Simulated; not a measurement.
# FH₃O₂Si₂: a few dozen steps of dynamics

What does FH₃O₂Si₂ do in its first 60 fs with a Langevin thermostat, with the temperature set to 700 K?

Program: an electronic-structure code, Gaussian basis. Level of theory: revPBE/6-31G* with D4 dispersion. These are calculated values, not measurements.

## 1. The relaxed structure

An earlier PBE0-D4 in a triple-zeta def2 set relaxation fixed the geometry.

8 atoms, charge 0, spin multiplicity 1.

Atoms are counted from 1 here; the program's logs count them from 0.

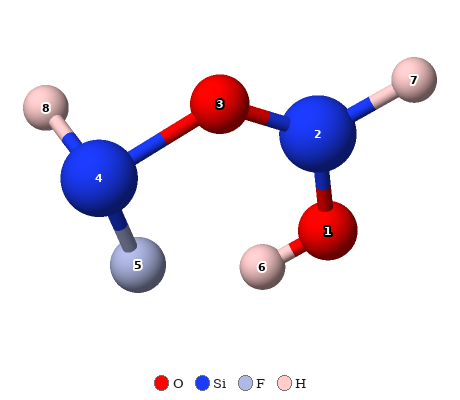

The geometry (oxygen red, silicon blue, fluorine light blue, hydrogen pink); atoms are numbered from 1 in the order of the file.

## 2. Dynamics

in.yaml

```yaml
crystal:
  periodic: [false, false, false]
  atoms:
    - {symbol: O, position_ang: [-0.891339, 0.671748, 1.356214]}
    - {symbol: Si, position_ang: [0.549103, 0.031116, 1.150347]}
    - {symbol: O, position_ang: [1.123838, -0.386243, -0.218993]}
    - {symbol: Si, position_ang: [0.411248, -0.067730, -1.917029]}
    - {symbol: F, position_ang: [-1.068159, 0.492085, -1.258148]}
    - {symbol: H, position_ang: [-1.346572, 0.749241, 0.487436]}
    - {symbol: H, position_ang: [1.344610, -0.018020, 2.379115]}
    - {symbol: H, position_ang: [-0.030627, -1.529296, -2.034842]}
basis:
  gaussian: {orbitals: "6-31G*"}
hamiltonian: {xc: {name: revPBE}, dispersion: d4}
md: {timestep: 2 fs, n_steps: 30, ensemble: nvt_langevin, temperature: 700, initial_velocities: maxwell_boltzmann, friction: 0.01, seed: 739}
```

Run with:

```console
dft run in.yaml --threads 2 --pin off --events-out ev --progress --plain --max-ram 4352MiB
```

Standard output:

```text
Functional definition: revPBE
  name "revPBE"
  cite "Zhang & Yang, Phys. Rev. Lett. 80, 890 (1998) doi:10.1103/PhysRevLett.80.890"
  cite "Perdew, Burke & Ernzerhof, Phys. Rev. Lett. 77, 3865 (1996) doi:10.1103/PhysRevLett.77.3865"
  parameter kappa = 1.245
  parameter beta = 0.06672455060314922
  exchange = pbe_x(kappa = kappa, mu = beta*pi^2/3)
  correlation = pbe_c(beta = beta)
938 factors; their error is unknown
mean field evaluation 1: about -22599.1395 eV, gradient 7.9e1 eV
mean field evaluation 2: about -22544.8580 eV, gradient 1.7e2 eV
mean field evaluation 4: about -22609.4630 eV, gradient 1.7e1 eV
mean field evaluation 8: about -22610.0108 eV, gradient 1.3e-1 eV
mean field evaluation 16: about -22609.9284 eV, gradient 4.6e-4 eV
mean field -22609.92835890 eV, -830.8995416298 hartree, gradient 1.3e-5 eV, S^2 0.000000; 0 other end points of the search recorded, 0 dependent functions left out
the calculation of the forces begins
reference -22609.92840487 eV, -830.8995433189 hartree; 28, 28 occupied and 61, 61 virtual orbitals, 938 factors
md step     0: t =     0.00 fs  T =   612.5 K  F+E_penalty+E_count = -22610.54838751 eV  E_kin = 0.633374 eV  (30 SCF iters)
these checks for a lower state are left out or cut short: starts, cluster_reference, orbital_swaps, neighbouring_geometries, increment
938 factors; their error is unknown
mean field -22609.95412241 eV, -830.9004884211 hartree, gradient 1.7e-5 eV, S^2 0.000000; 0 other end points of the search recorded, 0 dependent functions left out
the calculation of the forces begins
reference -22609.95416842 eV, -830.9004901120 hartree; 28, 28 occupied and 61, 61 virtual orbitals, 938 factors
md step     1: t =     2.00 fs  T =   661.6 K  F+E_penalty+E_count = -22610.57069450 eV  E_kin = 0.684116 eV  (31 SCF iters, 7 dispersion substeps)
these checks for a lower state are left out or cut short: starts, cluster_reference, orbital_swaps, neighbouring_geometries, increment
938 factors; their error is unknown
mean field evaluation 32: about -22609.9312 eV, gradient 1.2e-5 eV
mean field -22609.93122369 eV, -830.8996469088 hartree, gradient 1.2e-5 eV, S^2 0.000000; 0 other end points of the search recorded, 0 dependent functions left out
the calculation of the forces begins
reference -22609.93126973 eV, -830.8996486008 hartree; 28, 28 occupied and 61, 61 virtual orbitals, 938 factors
md step     2: t =     4.00 fs  T =   645.7 K  F+E_penalty+E_count = -22610.54464618 eV  E_kin = 0.667700 eV  (33 SCF iters, 7 dispersion substeps)
[... from here on, the SCF cycles and remarks between the steps are left out ...]
md step     3: t =     6.00 fs  T =   601.0 K  F+E_penalty+E_count = -22610.45198945 eV  E_kin = 0.621502 eV  (33 SCF iters, 7 dispersion substeps)
md step     4: t =     8.00 fs  T =   581.0 K  F+E_penalty+E_count = -22610.40911528 eV  E_kin = 0.600751 eV  (33 SCF iters, 7 dispersion substeps)
md step     5: t =    10.00 fs  T =   466.5 K  F+E_penalty+E_count = -22610.32507923 eV  E_kin = 0.482399 eV  (32 SCF iters, 7 dispersion substeps)
md step     6: t =    12.00 fs  T =   409.8 K  F+E_penalty+E_count = -22610.26027239 eV  E_kin = 0.423814 eV  (31 SCF iters, 7 dispersion substeps)
md step     7: t =    14.00 fs  T =   335.9 K  F+E_penalty+E_count = -22610.25709665 eV  E_kin = 0.347390 eV  (33 SCF iters, 7 dispersion substeps)
md step     8: t =    16.00 fs  T =   442.6 K  F+E_penalty+E_count = -22610.28230276 eV  E_kin = 0.457639 eV  (33 SCF iters, 7 dispersion substeps)
md step     9: t =    18.00 fs  T =   495.6 K  F+E_penalty+E_count = -22610.30985544 eV  E_kin = 0.512529 eV  (33 SCF iters, 7 dispersion substeps)
md step    10: t =    20.00 fs  T =   469.3 K  F+E_penalty+E_count = -22610.32780404 eV  E_kin = 0.485308 eV  (33 SCF iters, 7 dispersion substeps)
md step    11: t =    22.00 fs  T =   543.0 K  F+E_penalty+E_count = -22610.40654070 eV  E_kin = 0.561527 eV  (33 SCF iters, 7 dispersion substeps)
md step    12: t =    24.00 fs  T =   608.9 K  F+E_penalty+E_count = -22610.43883993 eV  E_kin = 0.629686 eV  (33 SCF iters, 7 dispersion substeps)
md step    13: t =    26.00 fs  T =   541.9 K  F+E_penalty+E_count = -22610.41272370 eV  E_kin = 0.560353 eV  (33 SCF iters, 7 dispersion substeps)
md step    14: t =    28.00 fs  T =   545.9 K  F+E_penalty+E_count = -22610.36413386 eV  E_kin = 0.564514 eV  (33 SCF iters, 7 dispersion substeps)
md step    15: t =    30.00 fs  T =   519.7 K  F+E_penalty+E_count = -22610.30358022 eV  E_kin = 0.537454 eV  (33 SCF iters, 7 dispersion substeps)
md step    16: t =    32.00 fs  T =   420.0 K  F+E_penalty+E_count = -22610.15907752 eV  E_kin = 0.434334 eV  (34 SCF iters, 7 dispersion substeps)
md step    17: t =    34.00 fs  T =   338.7 K  F+E_penalty+E_count = -22610.04559784 eV  E_kin = 0.350245 eV  (33 SCF iters, 7 dispersion substeps)
md step    18: t =    36.00 fs  T =   243.7 K  F+E_penalty+E_count = -22610.02365710 eV  E_kin = 0.251971 eV  (70 SCF iters, 7 dispersion substeps)
md step    19: t =    38.00 fs  T =   282.2 K  F+E_penalty+E_count = -22610.13357776 eV  E_kin = 0.291789 eV  (32 SCF iters, 7 dispersion substeps)
md step    20: t =    40.00 fs  T =   403.2 K  F+E_penalty+E_count = -22610.22868702 eV  E_kin = 0.416942 eV  (33 SCF iters, 7 dispersion substeps)
md step    21: t =    42.00 fs  T =   469.5 K  F+E_penalty+E_count = -22610.29124955 eV  E_kin = 0.485492 eV  (33 SCF iters, 7 dispersion substeps)
md step    22: t =    44.00 fs  T =   707.8 K  F+E_penalty+E_count = -22610.45150797 eV  E_kin = 0.731920 eV  (33 SCF iters, 7 dispersion substeps)
md step    23: t =    46.00 fs  T =   691.0 K  F+E_penalty+E_count = -22610.52272607 eV  E_kin = 0.714517 eV  (34 SCF iters, 7 dispersion substeps)
md step    24: t =    48.00 fs  T =   604.0 K  F+E_penalty+E_count = -22610.49147051 eV  E_kin = 0.624546 eV  (33 SCF iters, 7 dispersion substeps)
md step    25: t =    50.00 fs  T =   504.5 K  F+E_penalty+E_count = -22610.43290847 eV  E_kin = 0.521736 eV  (33 SCF iters, 7 dispersion substeps)
md step    26: t =    52.00 fs  T =   447.4 K  F+E_penalty+E_count = -22610.42722949 eV  E_kin = 0.462666 eV  (33 SCF iters, 7 dispersion substeps)
md step    27: t =    54.00 fs  T =   464.4 K  F+E_penalty+E_count = -22610.38767135 eV  E_kin = 0.480257 eV  (33 SCF iters, 7 dispersion substeps)
md step    28: t =    56.00 fs  T =   468.2 K  F+E_penalty+E_count = -22610.32458258 eV  E_kin = 0.484118 eV  (33 SCF iters, 7 dispersion substeps)
md step    29: t =    58.00 fs  T =   388.6 K  F+E_penalty+E_count = -22610.25897202 eV  E_kin = 0.401811 eV  (33 SCF iters, 7 dispersion substeps)
these checks for a lower state are left out or cut short: starts, cluster_reference, orbital_swaps, neighbouring_geometries, increment
938 factors; their error is unknown
mean field -22609.65962240 eV, -830.8896657456 hartree, gradient 1.4e-5 eV, S^2 0.000000; 0 other end points of the search recorded, 0 dependent functions left out
the calculation of the forces begins
reference -22609.65966903 eV, -830.8896674591 hartree; 28, 28 occupied and 61, 61 virtual orbitals, 938 factors
938 factors; their error is unknown
mean field evaluation 288: about -22608.5371 eV, gradient 5.8e0 eV
mean field -22609.65962240 eV, -830.8896657456 hartree, gradient 1.4e-5 eV, S^2 0.000000; 2 other end points of the search recorded, 0 dependent functions left out
the calculation of the forces begins
reference -22609.65966903 eV, -830.8896674591 hartree; 28, 28 occupied and 61, 61 virtual orbitals, 938 factors
md step    30: t =    60.00 fs  T =   360.9 K  F+E_penalty+E_count = -22610.25941665 eV  E_kin = 0.373189 eV  (51 SCF iters, 7 dispersion substeps)
Total energy: -22610.25946327 eV, -830.9117094910 hartree
Atom 0 at    -0.953362     0.900559     1.317081 Å, force     1.005954    -0.953745    -0.041659 eV/Å
Atom 1 at     0.361614    -0.159404     1.225450 Å, force    -0.605934    -0.106924    -0.125351 eV/Å
Atom 2 at     0.985331    -0.619784    -0.173121 Å, force    -0.103842     0.600597     0.075723 eV/Å
Atom 3 at     0.547946    -0.079104    -1.867310 Å, force     1.334299     0.010587    -0.052926 eV/Å
Atom 4 at    -0.971150     0.532562    -1.465016 Å, force    -0.589160    -0.438063     0.129849 eV/Å
Atom 5 at    -1.373914     0.791906     0.419440 Å, force     0.023064     0.363234     0.023396 eV/Å
Atom 6 at     1.294205    -0.451497     2.344623 Å, force    -0.265910     0.501496     0.322098 eV/Å
Atom 7 at     0.576278    -1.591628    -2.191235 Å, force    -0.798471     0.022818    -0.331130 eV/Å
Dipole moment:    -0.076941    -0.117731     0.748863 e Å
```

Run time: 86 s. Hardware: 2 threads of Arm Neoverse N1, shared host.

## 3. The trajectory

One row in 2; energies are counted from the first frame:

```csv
time (fs),T (K),potential (meV),Si2–H7 (Å)
0.0,612,0.0,1.465
4.0,646,3.7,1.534
8.0,581,139.3,1.498
12.0,410,288.1,1.462
16.0,443,266.1,1.523
20.0,469,220.6,1.556
24.0,609,109.5,1.463
28.0,546,184.3,1.440
32.0,420,389.3,1.568
36.0,244,524.7,1.596
40.0,403,319.7,1.453
44.0,708,96.9,1.443
48.0,604,56.9,1.567
52.0,447,121.2,1.554
56.0,468,223.8,1.443
60.0,361,289.0,1.486
```

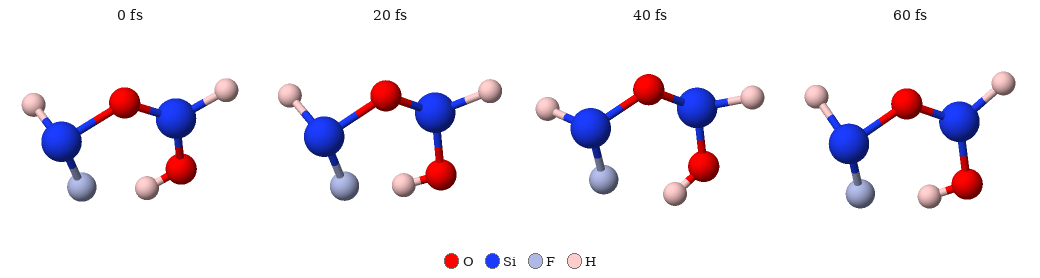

Four frames; sticks are those of the first frame.

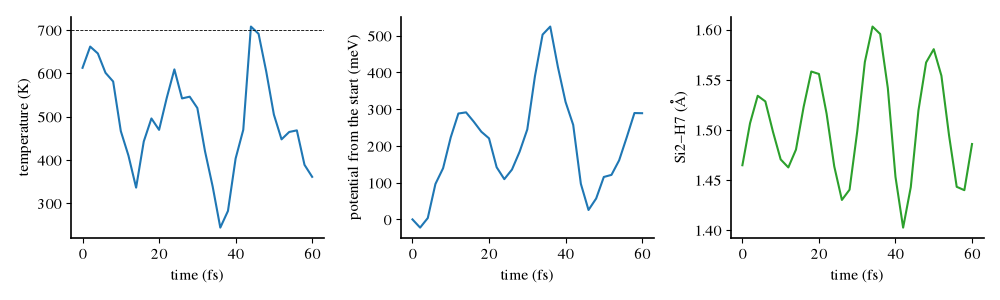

Temperature (the set value dashed), potential energy and the bond that swings most.

Positions (Å) and forces (eV/Å) at 60.0 fs:

```xyz
8

O    -0.953    0.901    1.317    1.006   -0.954   -0.042
Si    0.362   -0.159    1.225   -0.606   -0.107   -0.125
O     0.985   -0.620   -0.173   -0.104    0.601    0.076
Si    0.548   -0.079   -1.867    1.334    0.011   -0.053
F    -0.971    0.533   -1.465   -0.589   -0.438    0.130
H    -1.374    0.792    0.419    0.023    0.363    0.023
H     1.294   -0.451    2.345   -0.266    0.501    0.322
H     0.576   -1.592   -2.191   -0.798    0.023   -0.331
```

## 4. Outcome

| quantity | value |
| --- | --- |
| length | 30 steps of 2.0 fs |
| temperature, first and last frame | 612, 361 K |
| temperature, second half | mean 457 K, from 244 to 708 K |
| swing of the potential | 547 meV |
| range of Si2–H7 | 1.402 to 1.603 Å |

From 612 K at the start the temperature swings between 244 and 708 K: with 8 atoms it has no steady value yet; starting near a minimum, about half of the kinetic energy flows into the potential. The first value differs from the one set because the log counts other degrees of freedom than the draw of velocities did. Si2–H7 swings as far as any bond, by 0.20 Å; no bond breaks. A run of 60 fs gives no averages.
